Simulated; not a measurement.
**MnB3Ir: what a guessed cell relaxes into**

Where does this trial cell of MnB3Ir go when cell and atoms are let free?

Computed with an electronic-structure code (DFT PBE, scalar-relativistic, plane waves, PAW, unless a step's input says otherwise).

### 1 The structure to begin with

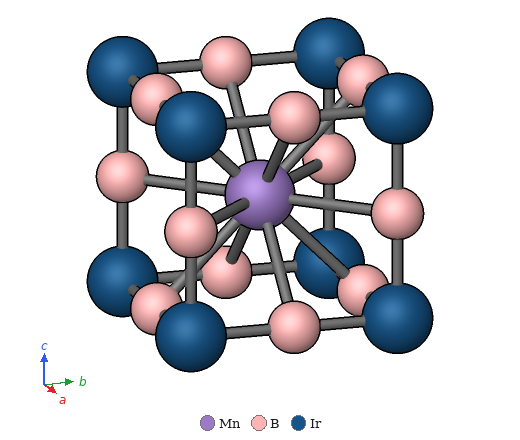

The starting structure, seen slightly off an axis (manganese light purple, boron pink, iridium blue). Atoms on the faces are drawn again on the opposite ones.

Coordinates:

```
Mn B Ir
1.0
     3.54491    0.00000    0.00000
     0.00000    3.54491    0.00000
     0.00000    0.00000    3.54491
Mn B Ir
1 3 1
Direct
  0.50000 0.50000 0.50000
  0.50000 0.00000 0.00000
  0.00000 0.50000 0.00000
  0.00000 0.00000 0.50000
  0.00000 0.00000 0.00000
```

The cell is invented: species swapped into a database cell of TlNiF3 (Pm-3m, No. 221), with Mn on the Tl sites, Ir on the Ni sites and B on the F sites. Its size is a rough estimate.

### 2 Probe: one point on a coarse mesh

Contents of input.yaml:

```yaml
crystal:
  lattice:
    - [3.54490526, 0.0, 0.0]
    - [0.0, 3.54490526, 0.0]
    - [0.0, 0.0, 3.54490526]
  atoms:
    - { symbol: Mn, position: [0.5, 0.5, 0.5], spin: 4.0 }
    - { symbol: B, position: [0.5, 0.0, 0.0] }
    - { symbol: B, position: [0.0, 0.5, 0.0] }
    - { symbol: B, position: [0.0, 0.0, 0.5] }
    - { symbol: Ir, position: [0.0, 0.0, 0.0] }
basis:
  ecutwfc: 420
kpoints:
  mp_grid: { grid: [6, 6, 6] }
hamiltonian:
  xc: pbe
scf:
  occupations: { method: gaussian, width: 0.1 }
  lower_state_search: "off"
output:
  forces: true
  stress: true
  eigenvalues: true
  populations: true
magnetization:
  spin_polarized: true
```

Command:

```
$ dft run input.yaml --threads 1 --pin off --max-ram 2560MiB --backend cpu --events-out ev --progress --plain --runs-dir out
```

Standard output:

```text
[... 47 lines left out ...]
SCF 1 converged in 13 iterations: F = -16289.946138 eV  dr2 = 1.31e-8
SCF converged after 13 iterations
Magnetization: 3.0857 μB (22.0428 up, 18.9572 down)
Absolute magnetization: 3.4566 μB (∫|ρ↑−ρ↓|, with the PAW one-centre terms)
Spin contamination: 0.1749 ħ² per cell (⟨S²⟩ above its minimum at these occupations)
Per-site moments (μB) at R_I (Å): [(2.908335348338137, 1.0339834510540677), (0.002309832466367397, 0.731136709875), (0.0023098324663671653, 0.731136709875), (0.0023098324663672455, 0.731136709875), (0.05414819920964534, 0.731136709875)]
Free energy (F): -16289.946138 eV
Harris-Foulkes:  -16289.946138 eV  (|F-HF|=1.08e-8)
Internal energy: -16289.936997 eV  (E = F + TS)
E sigma→0 (E₀):  -16289.941567 eV
Entropy (-TS):   -0.009141 eV (-1.828 meV/atom)
Fermi energy:    19.960605 eV
--- Per-component energies (eV) ---
  E_band       = -309.886872
  E_kinetic    = 1111.232475
  E_local      = -3579.537253  (includes V_loc(G=0)·N_el)
  E_nonlocal   = 369.272695
  E_hartree    = 1459.679942
  E_xc         = -486.572645
  E_vxc        = -571.233647  (∫ρ·V_xc dr)
  E_paw        = -10772.800111  (= ΣΔE_a)
  E_vpaw       = -558.976186  (= ΣTr[D̂ρ^β])
  E_aug_tail   = 0.000055  (compensation charges beyond the density's cutoff)
  E_ewald      = -4391.212153
  E_smearing   = -0.009141  (= −TS)
  E_closure    = -0.000000  (closes the sum)
  Σ components = -16289.946138   (vs F -16289.946138, Δ=0.00e0)
--- Forces (eV/Å), atoms counted from 1 ---
  atom   1  Mn     0.00000000    -0.00000000     0.00000000
  atom   2  B     -0.00000000    -0.00000000     0.00000000
  atom   3  B      0.00000000     0.00000000     0.00000000
  atom   4  B      0.00000000    -0.00000000    -0.00000000
  atom   5  Ir    -0.00000000     0.00000000     0.00000000
  max |Σ_I F_I| component: 1.72e-28 eV/Å
--- Stress (GPa, compression-positive) ---
      130.950996      -0.000000       0.000000
        0.000000     130.950996       0.000000
       -0.000000       0.000000     130.950996
  P = ⅓ Tr σ = 130.9510 GPa (1309.510 kbar)
--- Band table (eV; the first three rows and the last of 40) ---
  k-point 0 ↑: bands = ["-75.4620", "-60.8688", "-32.8320", "-32.8320", "-32.8320", "-29.6875", "-29.6875", "-29.6875", "4.4474", "8.1634", "8.1634", "13.2027", "13.2027", "13.2027", "14.9099", "14.9099", "14.9099", "17.1019", "17.1019", "17.6669", "17.6669", "17.6669", "20.3302", "20.3302", "20.3302", "23.0889", "23.0889", "23.0889"]
  k-point 1 ↑: bands = ["-75.4622", "-60.8687", "-32.8312", "-32.8312", "-32.8269", "-29.6900", "-29.6875", "-29.6875", "4.7652", "8.2041", "8.2457", "12.5323", "12.5323", "13.2654", "13.5548", "15.0460", "15.0460", "16.5023", "17.3799", "17.5748", "18.1743", "18.1743", "20.8041", "21.0237", "21.0237", "22.1338", "23.1337", "23.1337"]
  k-point 2 ↑: bands = ["-75.4626", "-60.8685", "-32.8293", "-32.8293", "-32.8165", "-29.6948", "-29.6875", "-29.6875", "5.5885", "8.3738", "8.4237", "11.1998", "11.6922", "11.6922", "13.3991", "14.8911", "14.8911", "15.5857", "17.3821", "17.7136", "19.2787", "19.2787", "21.1636", "21.4331", "22.3884", "22.3884", "23.2752", "23.2752"]
  k-point 19 ↓: bands = ["-75.4107", "-57.6451", "-32.7450", "-32.7450", "-32.7450", "-26.5396", "-26.5396", "-26.5396", "9.1631", "9.1631", "9.1631", "9.6067", "9.6067", "10.7917", "12.1439", "12.1439", "12.1439", "20.3859", "20.3859", "20.7257", "21.0382", "21.0382", "21.0382", "22.1068", "22.1068", "22.1068", "24.5326", "24.5326"]
--- Löwdin populations: 5 sites ---
  site symbol       q [e]    m [muB]
     0     Mn     14.2155     3.0721
     1      B      3.5342    -0.0195
     2      B      3.5342    -0.0195
     3      B      3.5342    -0.0195
     4     Ir     16.0162     0.0757
  spilling = 0.004043 (of n_electrons = 41.000000)
```

It took 2.3 s on 1 thread of Intel Xeon 6975P-C (Granite Rapids), shared host; peak memory 0.4 GiB.

Site by site:

```
atom  moment in the atom's sphere (μB)  Löwdin electrons
 Mn1                              2.91             14.22
  B2                              0.00              3.53
  B3                              0.00              3.53
  B4                              0.00              3.53
 Ir5                              0.05             16.02
```

The Löwdin counts miss 0.17 of the 41 electrons, which the atomic orbitals do not span, so they are no charges.

Read-out: pressure 131.0 GPa, largest force 0.00 eV/Å, gap on this mesh none (metal). A cheap, loose relaxation comes first.

### 3 Rough relaxation on the coarse mesh

input.yaml, as its differences from that of step 2:

```diff
@@ -27 +27,6 @@
   spin_polarized: true
+relax:
+  adjacent_minimum: "off"
+  f_tol: 0.04
+  max_steps: 70
+  cell: { stress_tol: 0.4 }
```

Command:

```
$ dft run input.yaml --threads 1 --pin off --max-ram 2560MiB --backend cpu --events-out ev --progress --plain --runs-dir out
```

Standard output:

```text
Warning: RAYON_NUM_THREADS=1 ignored (pool sized by the plan → 1); use --threads N
Engine: dft, x86_64-unknown-linux-gnu
Pseudopotentials: kind: paw
Pseudopotential: Mn, paw, valence charge 15, recommended cutoff 420 eV (normal), Mn.paw
Pseudopotential: B, paw, valence charge 3, recommended cutoff 420 eV (normal), B.paw
Pseudopotential: Ir, paw, valence charge 17, recommended cutoff 420 eV (normal), Ir.paw
Functional definition: PBE
  parameter kappa = 0.804
  parameter beta = 0.06672455060314922
  exchange = pbe_x(kappa = kappa, mu = beta*pi^2/3)
  correlation = pbe_c(beta = beta)
Crystal: 5 atoms, lattice volume = 44.547 Å³
Basis set: ecut = 420 eV, 895 PW (Γ), exchange–correlation on 48×48×48 points (8 copies of the dense FFT grid, shifted against one another)
Bands: 28, of which v1, the nominal top of the filled ones, is band 21 counted from 1 (20 counted from 0)
Symmetry: 48 space group operations
Space group: Pm-3m (ITA 221), of the structure as read, at distance tolerance 3.5e-5 Å
Magnetic group: BNS 221.92 (UNI 1594), of the structure as read, at distance tolerance 3.5e-5 Å
k-points: 20 of 216
Non-local potential: Mn, projectors of the file, l = 0: 3, l = 1: 2, l = 2: 3, l = 3: 1
Non-local potential: B, projectors of the file, l = 0: 2, l = 1: 2, l = 2: 1
Non-local potential: Ir, projectors of the file, l = 0: 3, l = 1: 2, l = 2: 2, l = 3: 1
PAW form: soft (Blöchl's): semilocal exchange-correlation on the pseudo side does not see the compensation charge
PAW one-centre angular grid: Mn, 590 points (default); XC on 64 Gauss nodes
PAW one-centre angular grid: B, 110 points (default); XC on 64 Gauss nodes
PAW one-centre angular grid: Ir, 590 points (default); XC on 64 Gauss nodes
Initial density: superposition of atomic densities (chi_scale 0.1, normalization cell, long waves kept (reshape's long-wave potential 0.00 eV rms))
Starting moments: Σ|m| = 4 μB on 1 of 5 sites
Initial wavefunctions: pseudopotential atomic-orbital guess
Functional: x = pbe(κ = 0.804, μ = 0.2195149727645171), c = pbe(β = 0.06672455060314922)
SCF iter   1: F=—  HF=-16291.205392 eV  |F-HF|=—  |Δ(HF+E_count)|=         —  Δρ=1.04e-1 (↑6.06e-2 ↓1.04e-1)  dr2=9.47e0  dr2_m=4.78e-1  M=3.006 μB ∫|m|=3.326 μB  β_m=0.30  ethr=3.10e-3  ⟨swp⟩=6.1  Hψ=4358  notcnv=0
preconditioner: auto → Kerker (q_TF=auto, 2.691 Å⁻¹)  [metal: Δε(μ)=0.020 eV  Ē_g=8.935 eV  σ=0.100 eV  W_gap=0.11  n_scr=18 (ndim 8)  ℏωp=27.8 eV  f_vac=0.000  D(μ)=3.60/eV (n_scr^D=32)]
spin=Collinear: Kerker preconditioning applied to the charge; magnetization (m = ρ↑ − ρ↓) channel mixes plain (no charge-response kernel on spin).
SCF iter   2: F=—  HF=-16290.217985 eV  |F-HF|=—  |Δ(HF+E_count)|=   9.87e-1  Δρ=4.81e-2 (↑4.81e-2 ↓3.21e-2)  dr2=1.79e0  dr2_m=1.58e-1  M=3.376 μB ∫|m|=3.776 μB  β_m=0.30  ethr=3.10e-3  ⟨swp⟩=2.7  Hψ=2358  notcnv=0  defer=78
SCF iter   3: F=—  HF=-16289.978308 eV  |F-HF|=—  |Δ(HF+E_count)|=   2.40e-1  Δρ=3.49e-2 (↑2.73e-2 ↓3.49e-2)  dr2=5.44e-1  dr2_m=1.87e-1  M=3.226 μB ∫|m|=3.673 μB  β_m=0.30  ethr=3.10e-3  ⟨swp⟩=2.1  Hψ=1649  notcnv=0  defer=73
SCF iter   4: F=—  HF=-16289.891616 eV  |F-HF|=—  |Δ(HF+E_count)|=   8.67e-2  Δρ=2.23e-2 (↑1.87e-2 ↓2.23e-2)  dr2=1.25e-1  dr2_m=1.45e-1  M=3.146 μB ∫|m|=3.624 μB  β_m=0.30  ethr=1.33e-3  ⟨swp⟩=2.2  Hψ=1789  notcnv=0  defer=71
Mixer restart at iter 4: flushing history
spin-set hold released at iteration 4 (the charge has settled, or the pull on large starting moments outlasts its swing): the magnetisation degrees of freedom join the quasi-Newton model from the next iteration; the mixer history was flushed
SCF iter   5: F=—  HF=-16289.905858 eV  |F-HF|=—  |Δ(HF+E_count)|=   1.42e-2  Δρ=1.65e-2 (↑1.59e-2 ↓1.65e-2)  dr2=5.91e-2  dr2_m=9.35e-2  M=3.136 μB ∫|m|=3.612 μB  β_m=0.65  ethr=3.05e-4  ⟨swp⟩=1.8  Hψ=1331  notcnv=0  defer=68
SCF iter   6: F=—  HF=-16289.958852 eV  |F-HF|=—  |Δ(HF+E_count)|=   5.30e-2  Δρ=1.65e-2 (↑4.69e-3 ↓1.65e-2)  dr2=2.04e-1  dr2_m=1.56e-2  M=3.065 μB ∫|m|=3.481 μB  β_m=0.53  ethr=1.44e-4  ⟨swp⟩=2.2  Hψ=1843  notcnv=0  defer=68
SCF iter   7: F=—  HF=-16289.943953 eV  |F-HF|=—  |Δ(HF+E_count)|=   1.49e-2  Δρ=3.54e-3 (↑3.54e-3 ↓2.40e-3)  dr2=2.49e-3  dr2_m=2.67e-3  M=3.091 μB ∫|m|=3.511 μB  β_m=0.69  ethr=1.44e-4  ⟨swp⟩=2.2  Hψ=1754  notcnv=0  defer=68
SCF iter   8: F=—  HF=-16289.945937 eV  |F-HF|=—  |Δ(HF+E_count)|=   1.98e-3  Δρ=1.13e-3 (↑7.39e-4 ↓1.13e-3)  dr2=8.20e-4  dr2_m=2.28e-4  M=3.085 μB ∫|m|=3.467 μB  β_m=0.85  ethr=6.08e-6  ⟨swp⟩=2.3  Hψ=1949  notcnv=0  defer=70
SCF iter   9: F=—  HF=-16289.946140 eV  |F-HF|=—  |Δ(HF+E_count)|=   2.04e-4  Δρ=3.35e-4 (↑1.79e-4 ↓3.35e-4)  dr2=9.21e-5  dr2_m=1.73e-5  M=3.086 μB ∫|m|=3.452 μB  β_m=0.92  ethr=2.00e-6  ⟨swp⟩=2.0  Hψ=1508  notcnv=0  defer=70
SCF iter  10: F=—  HF=-16289.946139 eV  |F-HF|=—  |Δ(HF+E_count)|=   1.52e-6  Δρ=9.80e-5 (↑8.12e-5 ↓9.80e-5)  dr2=1.34e-5  dr2_m=1.62e-7  M=3.086 μB ∫|m|=3.447 μB  β_m=0.96  ethr=2.25e-7  ⟨swp⟩=2.1  Hψ=1509  notcnv=0  defer=70
SCF iter  11: F=—  HF=-16289.946138 eV  |F-HF|=—  |Δ(HF+E_count)|=   7.88e-7  Δρ=1.61e-5 (↑7.83e-6 ↓1.61e-5)  dr2=1.90e-7  dr2_m=1.68e-8  M=3.086 μB ∫|m|=3.447 μB  β_m=0.98  ethr=3.27e-8  ⟨swp⟩=1.7  Hψ=1094  notcnv=0  defer=70
SCF iter  12: F=—  HF=-16289.946138 eV  |F-HF|=—  |Δ(HF+E_count)|=   4.42e-8  Δρ=1.41e-5 (↑9.72e-6 ↓1.41e-5)  dr2=2.53e-7  dr2_m=3.27e-9  M=3.086 μB ∫|m|=3.447 μB  β_m=0.98  ethr=2.44e-10  ⟨swp⟩=8.5  Hψ=4239  notcnv=0
SCF iter  13: F=-16289.946138 eV  HF=-16289.946138 eV  |F-HF|=1.00e-8  |Δ(HF+E_count)|=   2.12e-8  Δρ=3.05e-6 (↑2.18e-6 ↓3.05e-6)  dr2=1.22e-8  dr2_m=1.57e-10  M=3.086 μB ∫|m|=3.447 μB  ethr=2.44e-10  ⟨swp⟩=2.3  Hψ=3303  notcnv=0
the search or the solves at the SCF's close seem to have found levels that the self-consistency loop had missed (the run counts 1). By its estimate they hold under 1e-12 electrons; where the run keeps them, the occupations were computed again with them
SCF 1 converged in 13 iterations: F = -16289.946138 eV  dr2 = 1.22e-8
relax step   1: F+E_penalty+E_count = -16289.94613799 eV  Δ(F+E_penalty+E_count) = +0.000e0 eV  max|allowed force component| = 1.245e-28 eV/Å  Δτ_max = 0.0000 Å  P = +130.951 GPa  Ω = 44.547 Å³  (13 SCF iters, dr2 threshold 1.00e-7 eV, accepted)
[... from here on, the SCF cycles and remarks between the steps are left out ...]
relax step   2: F+E_penalty+E_count = -16293.97084838 eV  Δ(F+E_penalty+E_count) = -4.025e0 eV  max|allowed force component| = 8.079e-30 eV/Å  Δτ_max = 0.0000 Å  P = +64.631 GPa  Ω = 51.384 Å³  energy of the carried Pulay correction = -8.696e-3 eV  (10 SCF iters, dr2 threshold 5.00e-7 eV, accepted)
relax step   3: F+E_penalty+E_count = -16295.94189582 eV  Δ(F+E_penalty+E_count) = -1.971e0 eV  max|allowed force component| = 1.151e-29 eV/Å  Δτ_max = 0.0000 Å  P = +24.112 GPa  Ω = 58.888 Å³  energy of the carried Pulay correction = -1.693e-2 eV  (9 SCF iters, dr2 threshold 5.00e-7 eV, accepted)
relax step   4: F+E_penalty+E_count = -16296.44729598 eV  Δ(F+E_penalty+E_count) = -5.054e-1 eV  max|allowed force component| = 8.434e-30 eV/Å  Δτ_max = 0.0000 Å  P = +1.890 GPa  Ω = 65.542 Å³  energy of the carried Pulay correction = -2.331e-2 eV  (10 SCF iters, dr2 threshold 5.00e-7 eV, accepted)
relax step   5: F+E_penalty+E_count = -16296.45075058 eV  Δ(F+E_penalty+E_count) = -3.455e-3 eV  max|allowed force component| = 6.935e-30 eV/Å  Δτ_max = 0.0000 Å  P = -0.105 GPa  Ω = 66.286 Å³  energy of the carried Pulay correction = -2.397e-2 eV  (6 SCF iters, dr2 threshold 5.00e-7 eV, accepted)
relax step   6: F+E_penalty+E_count = -16296.61844827 eV  Δ(F+E_penalty+E_count) = -1.677e-1 eV  max|allowed force component| = 1.335e-29 eV/Å  Δτ_max = 0.0000 Å  P = +3.575 GPa  Ω = 66.286 Å³  stress off target by 3.58e0 GPa  SCF on the basis re-selected at this cell (its energy is not comparable with the rows above)  (9 SCF iters)
relax step   7: F+E_penalty+E_count = -16296.63540398 eV  Δ(F+E_penalty+E_count) = -1.696e-2 eV  max|allowed force component| = 8.113e-29 eV/Å  Δτ_max = 0.0000 Å  P = +0.697 GPa  Ω = 67.663 Å³  energy of the carried Pulay correction = -1.246e-3 eV  (6 SCF iters, dr2 threshold 5.00e-7 eV, accepted)
relax step   8: F+E_penalty+E_count = -16296.63583546 eV  Δ(F+E_penalty+E_count) = -4.315e-4 eV  max|allowed force component| = 6.958e-30 eV/Å  Δτ_max = 0.0000 Å  P = +0.020 GPa  Ω = 68.005 Å³  energy of the carried Pulay correction = -1.582e-3 eV  (5 SCF iters, dr2 threshold 5.00e-7 eV, accepted)
relax step   9: F+E_penalty+E_count = -16296.63733204 eV  Δ(F+E_penalty+E_count) = -1.497e-3 eV  max|allowed force component| = 6.554e-30 eV/Å  Δτ_max = 0.0000 Å  P = +0.011 GPa  Ω = 68.005 Å³  stress off target by 1.15e-2 GPa  SCF on the basis re-selected at this cell (its energy is not comparable with the rows above)  (6 SCF iters)
basis re-selected at this cell: Δ(F+E_penalty+E_count) = -1.497e-3 eV, ΔP = -0.008 GPa vs the last step (what re-selecting the basis moved, of the pressure what is left beyond the Pulay correction that the steps carried, after the strain that the cell walked since its last selection, with what the two solves' SCF thresholds leave and, on support functions, any second-order correction that the steps lacked; it is no measure of the basis error at this ecutwfc). This SCF's stress stands 1.15e-2 GPa from its target on what of the cell is left free (relax.cell.stress_tol is 4.00e-1 GPa) and its largest allowed force component is 6.55e-30 eV/Å (relax.f_tol is 4.00e-2 eV/Å): within both
SCF converged after 6 iterations
Magnetization: 4.6131 μB (22.8065 up, 18.1935 down)
Absolute magnetization: 4.8187 μB (∫|ρ↑−ρ↓|, with the PAW one-centre terms)
Spin contamination: 0.2211 ħ² per cell (⟨S²⟩ above its minimum at these occupations)
Per-site moments (μB) at R_I (Å): [(4.154360583857538, 1.1905746355718332), (0.02328064220542065, 0.8418633983215457), (0.023280642205420685, 0.8418633983215457), (0.023280642205420685, 0.8418633983215457), (0.13341680801258798, 0.8418633983215457)]
Free energy (F): -16296.637332 eV
Harris-Foulkes:  -16296.637332 eV  (|F-HF|=2.49e-10)
Internal energy: -16296.619204 eV  (E = F + TS)
E sigma→0 (E₀):  -16296.628268 eV
Entropy (-TS):   -0.018128 eV (-3.626 meV/atom)
Fermi energy:    11.789529 eV
--- Per-component energies (eV) ---
  E_band       = -584.954430
  E_kinetic    = 1046.499361
  E_local      = -4419.876125  (includes V_loc(G=0)·N_el)
  E_nonlocal   = 364.564281
  E_hartree    = 1761.052694
  E_xc         = -468.526543
  E_vxc        = -547.316600  (∫ρ·V_xc dr)
  E_paw        = -10766.678110  (= ΣΔE_a)
  E_vpaw       = -550.930862  (= ΣTr[D̂ρ^β])
  E_aug_tail   = 0.000057  (compensation charges beyond the density's cutoff)
  E_ewald      = -3813.654819
  E_smearing   = -0.018128  (= −TS)
  E_closure    = 0.000000  (closes the sum)
  Σ components = -16296.637332   (vs F -16296.637332, Δ=0.00e0)
--- Forces (eV/Å), atoms counted from 1 ---
  atom   1  Mn     0.00000000     0.00000000     0.00000000
  atom   2  B      0.00000000     0.00000000    -0.00000000
  atom   3  B      0.00000000    -0.00000000    -0.00000000
  atom   4  B      0.00000000    -0.00000000     0.00000000
  atom   5  Ir     0.00000000     0.00000000    -0.00000000
  max |Σ_I F_I| component: 9.30e-30 eV/Å
--- Stress (GPa, compression-positive) ---
        0.011487      -0.000000      -0.000000
       -0.000000       0.011487       0.000000
       -0.000000       0.000000       0.011487
  P = ⅓ Tr σ = 0.0115 GPa (0.115 kbar)
--- Band table (eV; the first three rows and the last of 40) ---
  k-point 0 ↑: bands = ["-82.0169", "-69.9968", "-38.9652", "-38.9652", "-38.9652", "-38.7599", "-38.7599", "-38.7599", "-0.0754", "3.2454", "3.2454", "7.5416", "7.5416", "7.5416", "8.3274", "8.3274", "8.3274", "8.7519", "8.7519", "8.9618", "8.9618", "8.9618", "12.5171", "13.0807", "13.0807", "13.0807", "14.1931", "14.1931"]
[... 3 lines left out ...]
--- Relaxed structure (7 steps of the walk, 7 accepted, 2 SCFs on fresh bases) ---
  F+E_penalty+E_count = -16296.63733204 eV   max|allowed force component| = 6.554e-30 eV/Å   (the final SCF, on the basis selected at the relaxed cell)
  cell:  # Å, volume = 68.0053 Å³
    - [4.081761931255979, 1.9259299443872356e-34, -1.4444474582904267e-33]
    - [9.629649721936178e-34, 4.081761931255979, 0.0]
    - [-9.30866139787164e-34, 0.0, 4.081761931255979]
  atoms:
    - { symbol: Mn, position: [0.5, 0.5, 0.5] }
    - { symbol: B, position: [0.5, 4.4550204831040334e-34, 1.159029719181832e-34] }
    - { symbol: B, position: [-3.078672691568958e-34, 0.5, 4.346361446929812e-35] }
    - { symbol: B, position: [-4.1652630533068245e-34, 1.0865903616946525e-35, 0.5] }
    - { symbol: Ir, position: [9.598214861991084e-34, -2.607816868164241e-34, -1.0141510042848032e-34] }
--- Löwdin populations: 5 sites ---
  site symbol       q [e]    m [muB]
     0     Mn     14.0791     4.3810
     1      B      3.5717     0.0249
     2      B      3.5717     0.0249
     3      B      3.5717     0.0249
     4     Ir     16.0615     0.1601
  spilling = 0.003519 (of n_electrons = 41.000000)
```

Run time: 20 s. Hardware: 1 thread of Intel Xeon 6975P-C (Granite Rapids), shared host; peak memory 0.45 GiB.

The steps of the relaxation:

```
step  E - E(step 1) (eV/cell)  largest force component (eV/Å)  pressure (GPa)  volume (Å³)
   1                   0.0000                          0.0000          130.95        44.55
   2                  -4.0247                          0.0000           64.63        51.38
   3                  -5.9958                          0.0000           24.11        58.89
   4                  -6.5012                          0.0000            1.89        65.54
   5                  -6.5046                          0.0000           -0.11        66.29
   6                  -6.6723                          0.0000            3.58        66.29
   7                  -6.6893                          0.0000            0.70        67.66
   8                  -6.6897                          0.0000            0.02        68.01
   9                  -6.6912                          0.0000            0.01        68.01
```

Step 1 is the start. Steps 6, 9 each repeat the geometry before them on a plane-wave basis chosen anew, so the energy can jump there without any move.

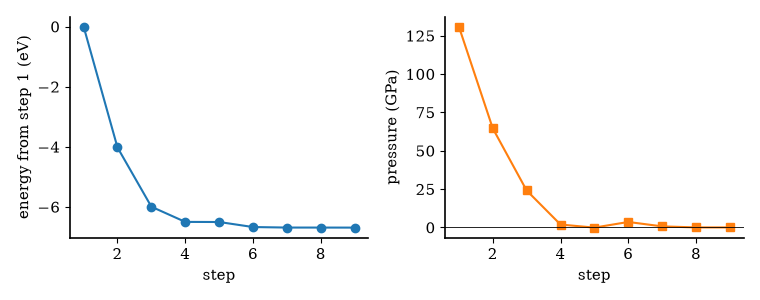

Energy and pressure along the relaxation.

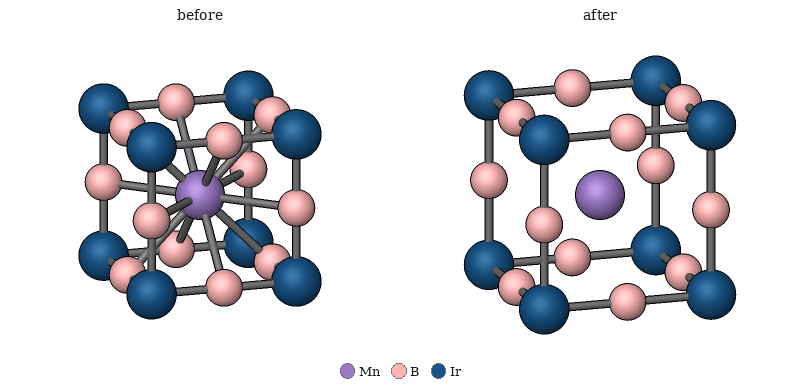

Before and after, at one scale.

|  | before | after | change |
| --- | --- | --- | --- |
| a (Å) | 3.545 | 4.082 | +15.1 % |
| b (Å) | 3.545 | 4.082 | +15.1 % |
| c (Å) | 3.545 | 4.082 | +15.1 % |
| volume (Å³/atom) | 8.91 | 13.60 | +52.7 % |
| shortest distance (Å) | 1.772 | 2.041 | +15.1 % |
| space group (0.01 Å) | Pm-3m | Pm-3m | same |

Forces and stress were held to the start's 48 operations: a distortion of lower symmetry was not tested.

Site by site:

```
atom  moment in the atom's sphere (μB)  Löwdin electrons
 Mn1                              4.15             14.08
  B2                              0.02              3.57
  B3                              0.02              3.57
  B4                              0.02              3.57
 Ir5                              0.13             16.06
```

(Part 1 of 2 ends here.)
